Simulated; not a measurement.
**Phonon calculation, with input and output: LiCl**

The run: phonon calculation of LiCl (2 atoms in the cell). Method and program: DFT, PBEsol, PAW with the program's default frozen-core files, scalar-relativistic; harmonic phonons by finite displacements, no spin polarisation.

The structure derives from an entry of the Crystallography Open Database. It belongs to a series of runs on one base structure; here: zone-centre phonons by PAW under 10 GPa.

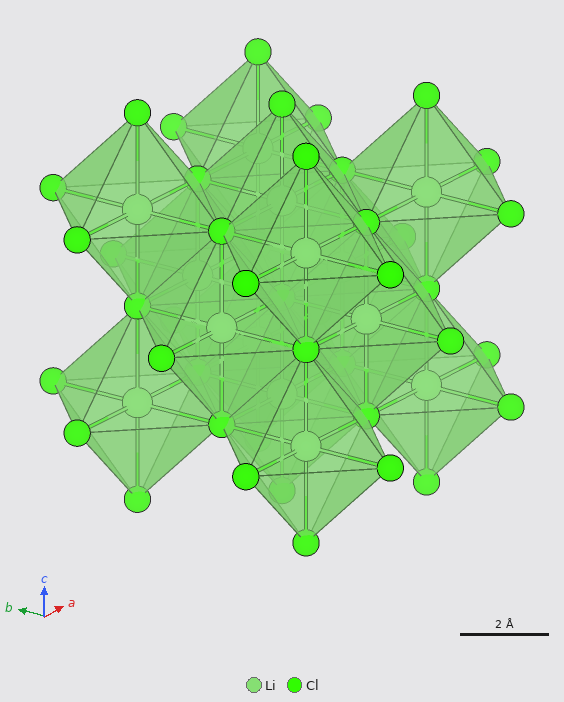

Fig. 1: The structure (polyhedral view of the cell 4 times as large as that of the calculation, set on its symmetry axes, seen at an oblique angle; polyhedra are completed across the faces of the cell).

## Summary

```tsv
quantity	value
outcome	converged
space group (tolerance 0.01 Å)	Fm-3m (225)
electrons treated	10
free energy	−1267.3346 eV
Fermi energy	3.910 eV
gap on the k-point mesh	6.72 eV
largest force (length of the vector)	under 0.001 eV/Å
hardware	1 thread of Intel Xeon (Granite Rapids), 64 GiB of memory available, shared host
wall time	2.2 s
peak memory	0.31 GiB
```

## Input
```yaml
crystal:
  lattice:
    - [2.37783945959, 2.37783945959, 0.0]
    - [-2.37783945959, 2.37783945959, 0.0]
    - [0.0, 2.37783945959, 2.37783945959]
  atoms:
    - { symbol: Li, position: [0.0, 0.0, 0.0] }
    - { symbol: Cl, position: [0.5, 0.5, 0.0] }
kpoints:
  mp_grid: { grid: [8, 8, 8] }
scf:
  occupations: { method: fixed }
hamiltonian:
  xc: pbesol
  pseudopotentials: { kind: paw }
phonons:
  supercell: [1, 1, 1]
```

Launch command:
```bash
dft run input.yaml --threads 1 --pin off --max-ram 3072MiB --backend cpu --events-out ev --progress --plain --runs-dir out
```

## The program's output
```
Engine: dft, x86_64-unknown-linux-gnu
Pseudopotentials: kind: paw
Pseudopotential: Li, paw, valence charge 3, recommended cutoff 420 eV (normal), Li.paw
Pseudopotential: Cl, paw, valence charge 7, recommended cutoff 420 eV (normal), Cl.paw
Functional definition: PBEsol
  exchange = pbesol_x
  correlation = pbesol_c
Crystal: 2 atoms, lattice volume = 26.889 Å³
Basis set: ecut = 420 eV, 531 PW (Γ), exchange–correlation on 48×48×48 points (8 copies of the dense FFT grid, shifted against one another)
Bands: 9, of which v1, the nominal top of the filled ones, is band 5 counted from 1 (4 counted from 0)
Symmetry: 48 space group operations
k-points: 29 of 512
Non-local potential: Li, projectors of the file, l = 0: 3, l = 1: 2, l = 2: 1
Non-local potential: Cl, projectors of the file, l = 0: 2, l = 1: 2, l = 2: 2
PAW form: soft (Blöchl's): semilocal exchange-correlation on the pseudo side does not see the compensation charge
PAW frozen core: Cl, regenerated for the run's functional, and the local potential with it (the file was generated under x = pbe(κ = 0.804, μ = 0.2195149727645171), c = pbe(β = 0.06672455060314922))
PAW one-centre angular grid: Li, 110 points (default); XC on 64 Gauss nodes
PAW one-centre angular grid: Cl, 110 points (default); XC on 64 Gauss nodes
Initial density: superposition of atomic densities (neutral atoms: chi_scale 0, normalization atom), corrected by the library's trained network
Initial wavefunctions: pseudopotential atomic-orbital guess
Functional: x = pbesol(κ = 0.804, μ = 0.12345679012345678), c = pbesol(β = 0.046)
SCF iter   1: F=—  HF=-1267.336985 eV  |F-HF|=—  |Δ(HF+E_count)|=         —  Δρ=4.33e-3  dr2=5.67e-3  ethr=1.77e-3  ⟨swp⟩=5.1  Hψ=1648  notcnv=0  defer=47
preconditioner: auto → none  [insulator: Δε(μ)=6.674 eV  Ē_g=15.133 eV  n_scr=8 (ndim 8)  ℏωp=20.3 eV  f_vac=0.000  ε∞_Penn≈2.8]
SCF iter   2: F=—  HF=-1267.334701 eV  |F-HF|=—  |Δ(HF+E_count)|=   2.28e-3  Δρ=1.41e-3  dr2=2.87e-4  ethr=5.67e-5  ⟨swp⟩=3.0  Hψ=670  notcnv=0  defer=53
SCF iter   3: F=—  HF=-1267.334619 eV  |F-HF|=—  |Δ(HF+E_count)|=   8.18e-5  Δρ=4.21e-4  dr2=2.52e-5  ethr=2.87e-6  ⟨swp⟩=2.0  Hψ=427  notcnv=0  defer=52
SCF iter   4: F=—  HF=-1267.334630 eV  |F-HF|=—  |Δ(HF+E_count)|=   1.03e-5  Δρ=4.77e-5  dr2=3.12e-7  ethr=2.52e-7  ⟨swp⟩=2.0  Hψ=290  notcnv=0  defer=1
SCF iter   5: F=—  HF=-1267.334633 eV  |F-HF|=—  |Δ(HF+E_count)|=   3.18e-6  Δρ=3.06e-6  dr2=6.76e-10  ethr=3.12e-9  ⟨swp⟩=2.8  Hψ=437  notcnv=0
SCF iter   6: F=-1267.334633 eV  HF=-1267.334633 eV  |F-HF|=1.27e-11  |Δ(HF+E_count)|=   1.12e-9  Δρ=2.10e-7  dr2=6.12e-12  ethr=1.00e-12  ⟨swp⟩=5.7  Hψ=1261  notcnv=0
SCF 1 converged in 6 iterations: F = -1267.334633 eV  dr2 = 6.12e-12
  greatest PAW one-centre occupation: 1.000 electrons in one spin orbital (limit 2), on the Li atom at site 0 (counted from 0), in its partial waves of l = 0
Symmetry: 8 space group operations
k-points: 59 of 512 (time reversal used)
Initial density: handed on by an earlier stage of this run
Initial wavefunctions: those handed on with the density
iter 1 solved again at ethr=9.35e-8 eV; its pass at ethr=3.10e-3 eV (dr2=9.35e-6 eV) is discarded
SCF iter   1: F=—  HF=-1267.334617 eV  |F-HF|=—  |Δ(HF+E_count)|=         —  Δρ=2.17e-4  dr2=9.09e-6  ethr=9.35e-8  ⟨swp⟩=2.0  Hψ=3457  notcnv=0  defer=61
preconditioner: auto → none  [insulator: Δε(μ)=6.720 eV  Ē_g=15.166 eV  n_scr=8 (ndim 8)  ℏωp=20.3 eV  f_vac=0.000  ε∞_Penn≈2.8]
SCF iter   2: F=—  HF=-1267.334623 eV  |F-HF|=—  |Δ(HF+E_count)|=   6.19e-6  Δρ=9.29e-5  dr2=1.21e-6  ethr=9.09e-8  ⟨swp⟩=1.6  Hψ=622  notcnv=0  defer=44
SCF iter   3: F=—  HF=-1267.334626 eV  |F-HF|=—  |Δ(HF+E_count)|=   2.15e-6  Δρ=1.78e-5  dr2=3.68e-8  ethr=1.21e-8  ⟨swp⟩=1.0  Hψ=531  notcnv=0
SCF iter   4: F=—  HF=-1267.334626 eV  |F-HF|=—  |Δ(HF+E_count)|=   2.66e-8  Δρ=2.89e-6  dr2=8.71e-10  ethr=3.68e-10  ⟨swp⟩=2.0  Hψ=731  notcnv=0
SCF iter   5: F=—  HF=-1267.334626 eV  |F-HF|=—  |Δ(HF+E_count)|=   1.00e-9  Δρ=2.41e-7  dr2=8.70e-12  ethr=8.71e-12  ⟨swp⟩=2.2  Hψ=763  notcnv=0
SCF iter   6: F=-1267.334626 eV  HF=-1267.334626 eV  |F-HF|=0.00e0  |Δ(HF+E_count)|=  3.64e-12  Δρ=7.77e-8  dr2=6.06e-13  ethr=1.00e-12  ⟨swp⟩=5.0  Hψ=1734  notcnv=0
SCF 2 converged in 6 iterations: F = -1267.334626 eV  dr2 = 6.06e-13
iter 1 solved again at ethr=2.27e-8 eV; its pass at ethr=3.10e-3 eV (dr2=2.27e-6 eV) is discarded
SCF iter   1: F=—  HF=-1267.334619 eV  |F-HF|=—  |Δ(HF+E_count)|=         —  Δρ=8.64e-5  dr2=2.52e-6  ethr=2.27e-8  ⟨swp⟩=2.0  Hψ=3697  notcnv=0  defer=107
SCF iter   2: F=—  HF=-1267.334626 eV  |F-HF|=—  |Δ(HF+E_count)|=   7.37e-6  Δρ=3.76e-5  dr2=2.49e-7  ethr=2.27e-8  ⟨swp⟩=2.5  Hψ=710  notcnv=0  defer=45
SCF iter   3: F=—  HF=-1267.334626 eV  |F-HF|=—  |Δ(HF+E_count)|=   6.09e-7  Δρ=1.15e-5  dr2=2.02e-8  ethr=2.49e-9  ⟨swp⟩=1.0  Hψ=531  notcnv=0
SCF iter   4: F=—  HF=-1267.334626 eV  |F-HF|=—  |Δ(HF+E_count)|=   1.08e-8  Δρ=1.22e-6  dr2=1.29e-10  ethr=2.02e-10  ⟨swp⟩=2.3  Hψ=759  notcnv=0
SCF iter   5: F=—  HF=-1267.334626 eV  |F-HF|=—  |Δ(HF+E_count)|=  1.04e-10  Δρ=1.51e-7  dr2=6.96e-12  ethr=1.00e-12  ⟨swp⟩=5.0  Hψ=1890  notcnv=0
SCF iter   6: F=-1267.334626 eV  HF=-1267.334626 eV  |F-HF|=4.55e-13  |Δ(HF+E_count)|=  4.55e-12  Δρ=2.88e-8  dr2=8.65e-14  ethr=1.00e-12  ⟨swp⟩=4.9  Hψ=1702  notcnv=0
SCF 3 converged in 6 iterations: F = -1267.334626 eV  dr2 = 8.65e-14
SCF converged after 6 iterations
Free energy (F): -1267.334633 eV
Harris-Foulkes:  -1267.334633 eV  (|F-HF|=1.27e-11)
Internal energy: -1267.334633 eV  (E = F + TS)
E sigma→0 (E₀):  -1267.334633 eV
Fermi energy:    3.909712 eV
--- Per-component energies (eV) ---
  E_band       = -83.943947
  E_kinetic    = 186.540559
  E_local      = -276.487968  (includes V_loc(G=0)·N_el)
  E_nonlocal   = -3.862887
  E_hartree    = 78.399800
  E_xc         = -118.485141
  E_vxc        = -137.704462  (∫ρ·V_xc dr)
  E_paw        = -661.635728  (= ΣΔE_a)
  E_vpaw       = -9.228915  (= ΣTr[D̂ρ^β])
  E_aug_tail   = 0.000110  (compensation charges beyond the density's cutoff)
  E_ewald      = -471.881810
  E_core_change = 0.078432  (= ΣΔE_core)
  E_smearing   = -0.000000  (= −TS)
  E_closure    = -0.000000  (closes the sum)
  Σ components = -1267.334633   (vs F -1267.334633, Δ=0.00e0)
--- Forces (eV/Å), atoms counted from 1 ---
  atom   1  Li     0.00000000     0.00000000     0.00000000
  atom   2  Cl    -0.00000000    -0.00000000    -0.00000000
  max |Σ_I F_I| component: 4.06e-30 eV/Å
--- Band table (eV; the first three rows and the last of 29) ---
  k-point 0: bands = ["-38.6838", "-10.4538", "3.9097", "3.9097", "3.9097", "11.5690", "15.6156", "15.6156", "15.6156"]
  k-point 1: bands = ["-38.6819", "-10.2938", "3.2969", "3.6252", "3.6252", "12.3623", "14.5043", "15.5680", "15.9822"]
  k-point 2: bands = ["-38.6774", "-9.8552", "1.8516", "3.0130", "3.0130", "12.8991", "13.3386", "14.4150", "17.0218"]
  k-point 28: bands = ["-38.6712", "-9.0654", "0.7789", "0.7789", "2.3822", "14.1042", "14.3816", "14.7587", "14.7587"]
--- Phonons: 2 displaced members + reference (amplitude 0.0025 Å, Σ member SCF iterations 12) ---
  symmetry images taken by strict's conditions (phonons.symmetry_images: auto; settled by no image being taken that strict refuses)
  ASR residual: 7.096e-5 → 0.000e0 eV/Å²; symmetrization residual: 4.779e-6 eV/Å²
  largest component of a force at the reference: 4.2e-30 eV/Å
  ASR residual per site (eV/Å²): 3.46e-5 7.10e-5
  Γ frequencies (cm⁻¹): 0.00 0.00 0.00 332.26 332.26 332.26
  density of states and harmonic sums: on the 22×22×26 q-mesh, interpolated from the force constants of a 1×1×1 supercell (no non-analytic term)
  largest difference from the sums on the solved wave vectors: F 4.78e-1 eV, S 7.37e-4 and C_V 2.58e-4 eV/K
  zero-point energy: 0.079770 eV/cell   skipped modes (ω ≤ 0): 3   left out of the sums: 3.97e-5 of the cell's modes: C_V's classical limit lies that fraction below 3 k_B per atom; for a crystal, a wire or a layer, F and S can be off by more, and a phonons.interpolated_qmesh denser along its periods is the remedy for the sampling
```

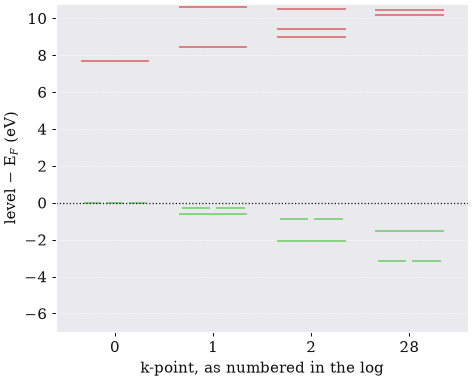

Fig. 2: Kohn–Sham levels near the Fermi level (dotted) at the few k-points that the log prints; levels within 0.02 eV of each other stand side by side. Among these points the highest filled and lowest empty levels are 7.66 eV apart; the gap on the full mesh, 6.72 eV, has an edge at a point that isn't printed.
